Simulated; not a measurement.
# Neighbours in AgI, shell by shell

AgI (space group F4̄3m, No. 216), with a = 6.348 Å. This is the relaxed structure, by LDA.

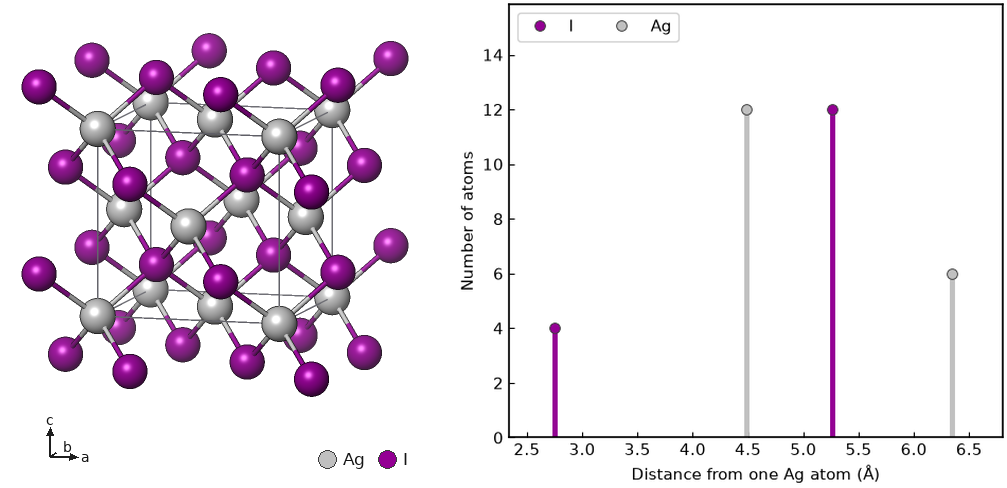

Counting outward from one Ag, the atoms come in shells: 4 I at 2.75 Å, 12 Ag at 4.49 Å, 12 I at 5.26 Å and 6 Ag at 6.35 Å. A pair distribution function has its peaks at these distances, each broadened by the atoms' motion. The nearest other Ag atoms lie 4.49 Å away, 1.63 times as far as the first shell.

```
distance (Å)  element  atoms
       2.749        I      4
       4.489       Ag     12
       5.264        I     12
       6.348       Ag      6
```

Cost of the run (cell relaxation, LDA, AgI, 2 atoms, k-mesh 8×8×8, cutoff 420 eV): 3.1 s of wall time on 4 threads of Arm Neoverse V1, shared host.
